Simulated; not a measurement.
# Light absorbed by a sheet of InS

A sheet of InS, a = 3.923 Å in the plane. Its cell was built from a single layer of GaS, with all Ga replaced by In. The program computed the response with PBE and spin–orbit coupling, from independent transitions between the bands, on a mesh of 24 × 24 × 1 k-points, with Gaussian lines of 0.25 eV full width. The curve is for a free sheet in a vacuum, with light falling on it at a right angle.

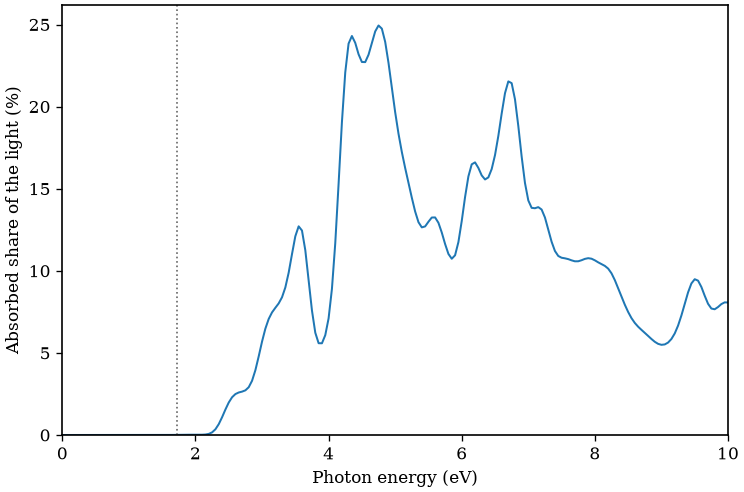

The dotted line marks the smallest vertical gap on the mesh, 1.73 eV. Absorption sets in only near 2.3 eV, since the transitions below are too weak for a field in the plane. In the range drawn absorption is strongest at 4.8 eV, where the sheet takes up 24.9 % of the light. The first maximum lies at 3.6 eV with 12.7 %. At 3 eV it absorbs 5.7 %.

The attraction between electron and hole, which binds excitons especially strongly in sheets, is left out. Local fields are left out too. PBE as a rule gives too small a gap, which the missing attraction, strong in sheets, offsets in part. Whether the sheet is stable in this form isn't tested.

Measured cost: 6.9 min on 4 threads of Intel Xeon 6975P-C (Granite Rapids), shared host (SCF and optical response, PBE, spin-orbit, InS, 4 atoms, k-mesh 13×13×1, cutoff 420 eV, dense mesh 24×24×1).
